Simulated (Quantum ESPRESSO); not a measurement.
**TiTe2 (P-3m1): a volume series of phonon spectra**

Wanted: mode Grüneisen parameters of TiTe2 and a free-energy fit over volumes.

Main program and level: Quantum ESPRESSO 7.5; DFT PBE, scalar-relativistic, plane waves, GBRV ultrasoft pseudopotentials.

### Step 1. Starting point

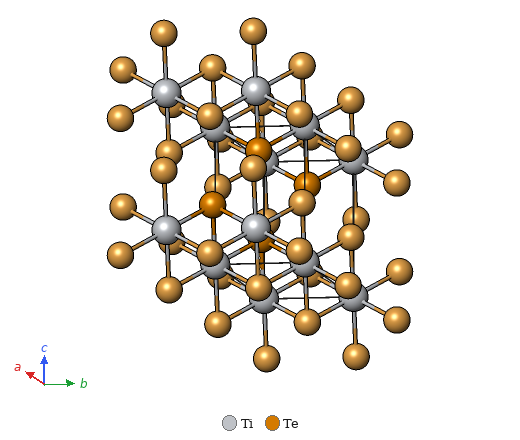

The cell as given, from a free direction (titanium light grey, tellurium orange). 2×1×1 cells are drawn. Some periodic images of atoms are drawn too.

Coordinates:

```cif
data_structure
_symmetry_space_group_name_H-M 'P 1'
_symmetry_Int_Tables_number 1
_cell_length_a 3.7770
_cell_length_b 3.7770
_cell_length_c 6.4980
_cell_angle_alpha 90.000
_cell_angle_beta 90.000
_cell_angle_gamma 120.000
_cell_volume 80.28
loop_
_atom_site_label
_atom_site_type_symbol
_atom_site_fract_x
_atom_site_fract_y
_atom_site_fract_z
_atom_site_occupancy
Ti1 Ti 0.00000 0.00000 0.00000 1
Te2 Te 0.66667 0.33333 0.26280 1
Te3 Te 0.33333 0.66667 0.73720 1
```

### Step 2. Probe on a coarse mesh

A cheap single point shows whether the cell is a metal or an insulator and how far it is from rest; that sets the k-mesh and the occupations of what follows.

Contents of probe.in:

```
&CONTROL
  calculation = 'scf'
  prefix      = 'x'
  outdir      = './tmp'
  pseudo_dir  = './pseudo'
  tprnfor     = .true.
  tstress     = .true.
  verbosity   = 'high'
/
&SYSTEM
  ibrav       = 0
  nat         = 3
  ntyp        = 2
  ecutwfc     = 40.0
  ecutrho     = 240.0
  occupations = 'smearing'
  smearing    = 'gaussian'
  degauss     = 0.01
/
&ELECTRONS
  conv_thr         = 1.0d-07
  mixing_beta      = 0.7
  electron_maxstep = 100
/
ATOMIC_SPECIES
 Ti     47.8670  Ti.upf
 Te    127.6000  Te.upf
CELL_PARAMETERS angstrom
     3.777000000    0.000000000    0.000000000
    -1.888500000    3.270977950    0.000000000
     0.000000000    0.000000000    6.498000000
ATOMIC_POSITIONS crystal
 Ti     0.000000000   0.000000000   0.000000000
 Te     0.666666667   0.333333333   0.262800000
 Te     0.333333333   0.666666667   0.737200000
K_POINTS automatic
 6 6 4 0 0 0
```

Launch:

```console
$ OMP_NUM_THREADS=1 mpirun -n 8 pw.x -nk 8 -in probe.in > probe.out
```

Output:

```text
Program PWSCF v.7.5

     This program is part of the open-source Quantum ESPRESSO suite
     for quantum simulation of materials; please cite
         "P. Giannozzi et al., J. Phys.:Condens. Matter 21 395502 (2009);
         "P. Giannozzi et al., J. Phys.:Condens. Matter 29 465901 (2017);
         "P. Giannozzi et al., J. Chem. Phys. 152 154105 (2020);
     in publications or presentations arising from this work. More details at

     Message from routine setup:
     using ibrav=0 with symmetry is DISCOURAGED, use correct ibrav instead

     G-vector sticks info
     --------------------
     sticks:   dense  smooth     PW     G-vecs:    dense   smooth      PW
     Sum         847     559    163                34075    18571    3069

     Using Slab Decomposition

     bravais-lattice index     =            0
     lattice parameter (alat)  =       7.1375  a.u.
     unit-cell volume          =     541.7525 (a.u.)^3
     number of atoms/cell      =            3
     number of atomic types    =            2
     number of electrons       =        24.00
     number of Kohn-Sham states=           16
     kinetic-energy cutoff     =      40.0000  Ry
     charge density cutoff     =     240.0000  Ry
     scf convergence threshold =      1.0E-07
     mixing beta               =       0.7000
     number of iterations used =            8  plain     mixing
     Exchange-correlation= SLA  PW   PBE  PBE
                           (   1   4   3   4   0   0   0)

     celldm(1)=   7.137496  celldm(2)=   0.000000  celldm(3)=   0.000000
     celldm(4)=   0.000000  celldm(5)=   0.000000  celldm(6)=   0.000000

     crystal axes: (cart. coord. in units of alat)
               a(1) = (   1.000000   0.000000   0.000000 )
               a(2) = (  -0.500000   0.866025   0.000000 )
               a(3) = (   0.000000   0.000000   1.720413 )

     reciprocal axes: (cart. coord. in units 2 pi/alat)
               b(1) = (  1.000000  0.577350 -0.000000 )
               b(2) = (  0.000000  1.154701  0.000000 )
               b(3) = (  0.000000 -0.000000  0.581256 )

     PseudoPot. # 1 for Ti read from file:
     ./pseudo/Ti.upf
     Pseudo is Ultrasoft + core correction, Zval = 12.0
     Using radial grid of  851 points,  6 beta functions with:
                l(1) =   0
                l(2) =   0
                l(3) =   1
                l(4) =   1
                l(5) =   2
                l(6) =   2
     Q(r) pseudized with  6 coefficients,  rinner =    1.000   1.000   1.000
                                                       1.000   1.000

     PseudoPot. # 2 for Te read from file:
     ./pseudo/Te.upf
     Pseudo is Ultrasoft + core correction, Zval =  6.0
     Using radial grid of  891 points,  5 beta functions with:
                l(1) =   0
                l(2) =   0
                l(3) =   1
                l(4) =   1
                l(5) =   2
     Q(r) pseudized with  6 coefficients,  rinner =    1.800   1.800   1.800
                                                       1.800   1.800

     atomic species   valence    mass     pseudopotential
     Ti               12.00    47.86700     Ti( 1.00)
     Te                6.00   127.60000     Te( 1.00)

     12 Sym. Ops., with inversion, found

                                    s                        frac. trans.

      isym =  1     identity

 cryst.   s( 1) = (     1          0          0      )
                  (     0          1          0      )
                  (     0          0          1      )

 cart.    s( 1) = (  1.0000000  0.0000000  0.0000000 )
                  (  0.0000000  1.0000000  0.0000000 )
                  (  0.0000000  0.0000000  1.0000000 )

      isym =  2     180 deg rotation - cart. axis [1,0,0]

 cryst.   s( 2) = (     1          0          0      )
                  (    -1         -1          0      )
                  (     0          0         -1      )

 cart.    s( 2) = (  1.0000000  0.0000000  0.0000000 )
                  (  0.0000000 -1.0000000  0.0000000 )
                  (  0.0000000  0.0000000 -1.0000000 )

      isym =  3     120 deg rotation - cryst. axis [0,0,1]

 cryst.   s( 3) = (     0          1          0      )
                  (    -1         -1          0      )
                  (     0          0          1      )

 cart.    s( 3) = ( -0.5000000 -0.8660254  0.0000000 )
                  (  0.8660254 -0.5000000  0.0000000 )
                  (  0.0000000  0.0000000  1.0000000 )

      isym =  4     120 deg rotation - cryst. axis [0,0,-1]

 cryst.   s( 4) = (    -1         -1          0      )
                  (     1          0          0      )
                  (     0          0          1      )

 cart.    s( 4) = ( -0.5000000  0.8660254  0.0000000 )
                  ( -0.8660254 -0.5000000  0.0000000 )
                  (  0.0000000  0.0000000  1.0000000 )

      isym =  5     180 deg rotation - cryst. axis [0,1,0]

 cryst.   s( 5) = (    -1         -1          0      )
[...]
cart.    s( 5) = ( -0.5000000 -0.8660254  0.0000000 )
[...]
isym =  6     180 deg rotation - cryst. axis [1,1,0]

 cryst.   s( 6) = (     0          1          0      )
[...]
cart.    s( 6) = ( -0.5000000  0.8660254  0.0000000 )
[...]
isym =  7     inversion

 cryst.   s( 7) = (    -1          0          0      )
[...]
cart.    s( 7) = ( -1.0000000  0.0000000  0.0000000 )
[...]
isym =  8     inv. 180 deg rotation - cart. axis [1,0,0]

 cryst.   s( 8) = (    -1          0          0      )
[...]
cart.    s( 8) = ( -1.0000000  0.0000000  0.0000000 )
[...]
isym =  9     inv. 120 deg rotation - cryst. axis [0,0,1]

 cryst.   s( 9) = (     0         -1          0      )
[...]
cart.    s( 9) = (  0.5000000  0.8660254  0.0000000 )
[...]
isym = 10     inv. 120 deg rotation - cryst. axis [0,0,-1]

 cryst.   s(10) = (     1          1          0      )
[...]
cart.    s(10) = (  0.5000000 -0.8660254  0.0000000 )
[...]
isym = 11     inv. 180 deg rotation - cryst. axis [0,1,0]

 cryst.   s(11) = (     1          1          0      )
                  (     0         -1          0      )
                  (     0          0          1      )

 cart.    s(11) = (  0.5000000  0.8660254  0.0000000 )
                  (  0.8660254 -0.5000000  0.0000000 )
                  (  0.0000000  0.0000000  1.0000000 )

[...]
occupation numbers
[...]
k = 0.0000-0.5774 0.1453 (  2314 PWs)   bands (ev):

[...]
occupation numbers
[...]
k = 0.0000-0.5774-0.2906 (  2348 PWs)   bands (ev):

[...]
occupation numbers
[...]
k = 0.1667 0.2887 0.0000 (  2307 PWs)   bands (ev):

[...]
occupation numbers
[...]
k = 0.1667 0.2887 0.1453 (  2312 PWs)   bands (ev):

[...]
occupation numbers
[...]
k = 0.1667 0.2887-0.2906 (  2298 PWs)   bands (ev):

[...]
occupation numbers
[...]
k = 0.1667 0.4811 0.0000 (  2323 PWs)   bands (ev):

[...]
occupation numbers
[...]
k = 0.1667 0.4811 0.1453 (  2318 PWs)   bands (ev):

[...]
occupation numbers
[...]
k = 0.1667 0.4811-0.2906 (  2312 PWs)   bands (ev):

[...]
occupation numbers
[...]
k = 0.3333 0.5774 0.0000 (  2337 PWs)   bands (ev):

[...]
occupation numbers
[...]
k = 0.3333 0.5774 0.1453 (  2337 PWs)   bands (ev):

[...]
occupation numbers
[...]
k = 0.3333 0.5774-0.2906 (  2328 PWs)   bands (ev):

[...]
occupation numbers
[...]
k = 0.0000 0.1925-0.1453 (  2308 PWs)   bands (ev):

[...]
occupation numbers
[...]
k = 0.0000 0.3849-0.1453 (  2315 PWs)   bands (ev):

   -49.4930 -25.7780 -25.7539 -25.7110  -3.2812  -2.5826   3.6692   4.2651
     5.0510   6.1524   7.2969   7.3353   7.8790   9.2487   9.6853  10.2108

     occupation numbers
     1.0000   1.0000   1.0000   1.0000   1.0000   1.0000   1.0000   1.0000
     1.0000   1.0000   1.0000   1.0000   0.8018   0.0000   0.0000   0.0000

          k =-0.1667 0.4811-0.1453 (  2318 PWs)   bands (ev):

   -49.4923 -25.7829 -25.7617 -25.7087  -2.7808  -2.3877   3.4101   3.9864
     5.2379   5.5814   6.0100   6.5909   8.5032   9.2736   9.4392  10.0580

     occupation numbers
     1.0000   1.0000   1.0000   1.0000   1.0000   1.0000   1.0000   1.0000
     1.0000   1.0000   1.0000   1.0000   0.0000   0.0000   0.0000   0.0000

     the Fermi energy is     7.9605 ev

!    total energy              =    -172.40300317 Ry
     estimated scf accuracy    <       0.00000006 Ry
     smearing contrib. (-TS)   =      -0.00098329 Ry
     internal energy E=F+TS    =    -172.40201988 Ry

     The total energy is F=E-TS. E is the sum of the following terms:
     one-electron contribution =     -80.78786995 Ry
     hartree contribution      =      48.26501092 Ry
     xc contribution           =     -46.97466007 Ry
     ewald contribution        =     -92.90450077 Ry

     convergence has been achieved in   9 iterations

     negative rho (up, down):  1.165E-03 0.000E+00

     Forces acting on atoms (cartesian axes, Ry/au):

     atom    1 type  1   force =     0.00000000   -0.00000000    0.00000000
     atom    2 type  2   force =     0.00000000   -0.00000000   -0.00050729
     atom    3 type  2   force =     0.00000000    0.00000000    0.00050729
     The non-local contrib.  to forces
     atom    1 type  1   force =     0.00000000   -0.00000000    0.00000000
     atom    2 type  2   force =     0.00000000   -0.00000000   -0.02028140
     atom    3 type  2   force =     0.00000000   -0.00000000    0.02028140
     The ionic contribution  to forces
     atom    1 type  1   force =     0.00000000   -0.00000000    0.00000000
     atom    2 type  2   force =    -0.00000000    0.00000000    7.25165288
     atom    3 type  2   force =     0.00000000   -0.00000000   -7.25165288
     The local contribution  to forces
     atom    1 type  1   force =    -0.00000000    0.00000000    0.00000000
     atom    2 type  2   force =    -0.00000001    0.00000001   -7.24290093
     atom    3 type  2   force =     0.00000001   -0.00000001    7.24290093
     The core correction contribution to forces
     atom    1 type  1   force =     0.00000000    0.00000000   -0.00000000
     atom    2 type  2   force =     0.00000000   -0.00000000    0.01139716
     atom    3 type  2   force =    -0.00000000    0.00000000   -0.01139716
     The Hubbard contrib.    to forces
     atom    1 type  1   force =     0.00000000    0.00000000    0.00000000
     atom    2 type  2   force =     0.00000000    0.00000000    0.00000000
     atom    3 type  2   force =     0.00000000    0.00000000    0.00000000
     The SCF correction term to forces
     atom    1 type  1   force =     0.00000000    0.00000000   -0.00000000
     atom    2 type  2   force =    -0.00000000    0.00000000   -0.00037500
     atom    3 type  2   force =     0.00000000   -0.00000000    0.00037500

     Total force =     0.000717     Total SCF correction =     0.000530
     SCF correction compared to forces is large: reduce conv_thr to get better values

     Computing stress (Cartesian axis) and pressure

     negative rho (up, down):  1.165E-03 0.000E+00
          total   stress  (Ry/bohr**3)                   (kbar)     P=        8.96
   0.00005835   0.00000000   0.00000000            8.58        0.00        0.00
   0.00000000   0.00005835   0.00000000            0.00        8.58        0.00
   0.00000000   0.00000000   0.00006599            0.00        0.00        9.71

     kinetic stress (kbar)   6248.32     -0.00      0.00
                               -0.00   6248.32      0.00
                                0.00      0.00   6277.13

     local   stress (kbar)  -2492.33      0.00      0.00
                                0.00  -2492.33     -0.00
                                0.00     -0.00  14137.41

     nonloc. stress (kbar)  -2672.15     -0.00      0.00
                               -0.00  -2672.15     -0.00
                                0.00     -0.00  -2704.75

     hartree stress (kbar)   6967.80      0.00      0.00
                                0.00   6967.80     -0.00
                                0.00     -0.00   -829.93

     exc-cor stress (kbar)   4374.81     -0.00     -0.00
                               -0.00   4374.81      0.00
                               -0.00      0.00   4377.24

     corecor stress (kbar)  -6950.80      0.00      0.00
                                0.00  -6950.80     -0.00
                                0.00     -0.00  -6954.63

     ewald   stress (kbar)  -5467.06     -0.00     -0.00
                               -0.00  -5467.06      0.00
                               -0.00      0.00 -14292.76

     hubbard stress (kbar)      0.00      0.00      0.00
                                0.00      0.00      0.00
                                0.00      0.00      0.00

     DFT-D   stress (kbar)      0.00      0.00      0.00
[...]
XDM     stress (kbar)      0.00      0.00      0.00
[...]
dft-nl  stress (kbar)      0.00      0.00      0.00
                                0.00      0.00      0.00
                                0.00      0.00      0.00

     TS-vdW  stress (kbar)      0.00      0.00      0.00
                                0.00      0.00      0.00
                                0.00      0.00      0.00

     MDB     stress (kbar)      0.00      0.00      0.00
                                0.00      0.00      0.00
                                0.00      0.00      0.00

     3D-RISM stress (kbar)      0.00      0.00      0.00
                                0.00      0.00      0.00
                                0.00      0.00      0.00

     Writing all to output data dir ./tmp/x.save/ :
     XML data file, charge density, pseudopotentials, collected wavefunctions

   JOB DONE.
```

Wall time 3.3 s (8 MPI ranks of Arm Neoverse V2, shared host); 25 s of CPU time.

Numbers from this step:

| Quantity | Value |
| --- | --- |
| volume per atom | 26.76 Å³ |
| pressure | 0.8957 GPa |
| gap on the k-mesh | 0 eV |

The start is under 0.90 GPa at this level and looks like a metal on this mesh.

[end of part 1 of 8]

[Logs are printed without paths, hosts, clocks, repeated set-up lines and the standing remarks that a program may print on its own settings, such as how far it seeks lower states.]

[Hosts, paths, dates, database ids (printed as entryN), source tags and the programs' standing remarks are cut or masked in the printed files.]

[A step with changed settings may run another functional than the one named; its input shows which.]

[Pressures of single members of a volume series are the stress at the run's cutoff; with an incomplete basis they can lie off −dE/dV of the same runs, and they are not shown converged.]
